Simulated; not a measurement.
# TiB₂: electron bands, by element

TiB₂ (space group P6/mmm, No. 191), with a = 3.029 Å and c = 3.228 Å. Computed with PBE (a plane-wave cutoff of 420 eV and 18 × 18 × 12 k-points). The size of the dots shows how much of each state lies on each element, as shares of the weight projected on atoms.

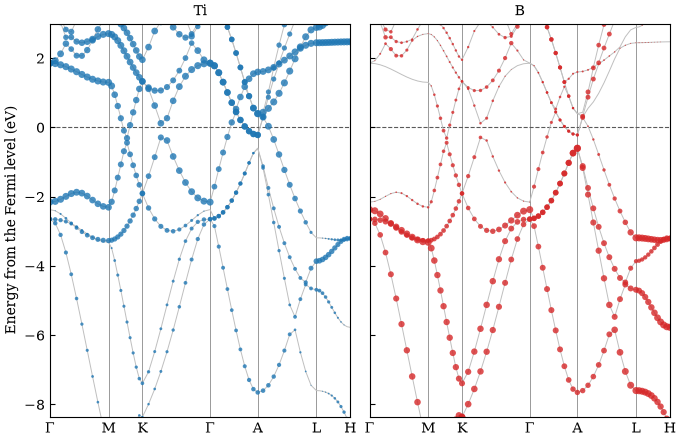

Within 0.3 eV of the Fermi level the states on these lines have 79 % of their weight on Ti and 21 % on B.

Measured cost: 2.3 s on 8 threads of AMD EPYC 7B13 (Zen 3), shared host (SCF, bands and DOS, PBE, TiB2, 3 atoms, k-mesh 18×18×12, cutoff 420 eV, dense mesh 24×24×18).
